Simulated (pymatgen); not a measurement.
# The Debye–Waller factor in a powder pattern: LiCoO₂

LiCoO₂, orthorhombic, space group Fddd (No. 70), a = 7.957 Å, b = 7.964 Å and c = 7.971 Å (computed by DFT). The lines were computed for Cu Kα radiation (1.5418 Å) by kinematic theory, once with the atoms at rest and then with B factors that average 0.47 Å², 0.95 Å² and 1.89 Å². Each pattern is scaled to its strongest line; the right panel compares each line with its height for atoms at rest, relative to the line at the lowest angle.

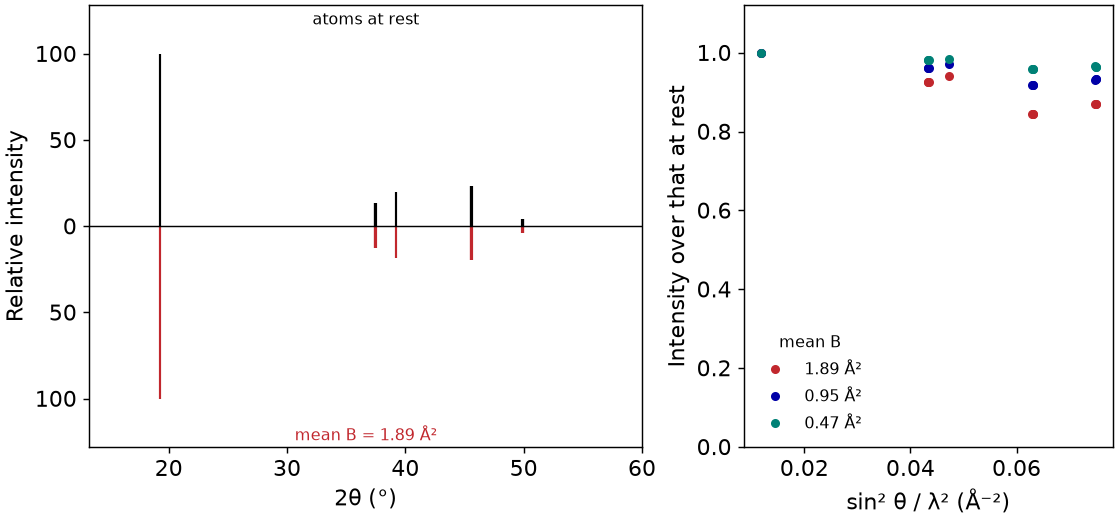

Thermal motion leaves every line where it is and weakens it by exp(−2B sin² θ/λ²), the more the higher the angle. (331) at 49.93°, the line at the highest angle that all runs share, keeps 87 % of its intensity when B averages 1.89 Å², measured against (111) at 19.30°. The formula with that mean B gives 79 %. The difference comes from the atoms' unlike B factors, which weigh differently in each line. The run says nothing on whether this crystal structure is the stable one.

Wall times of the underlying runs (pymatgen, X-ray powder pattern, LiCoO2): 4 runs, 1.4 to 1.5 s each, on 1 thread of Arm Neoverse V1, shared host.
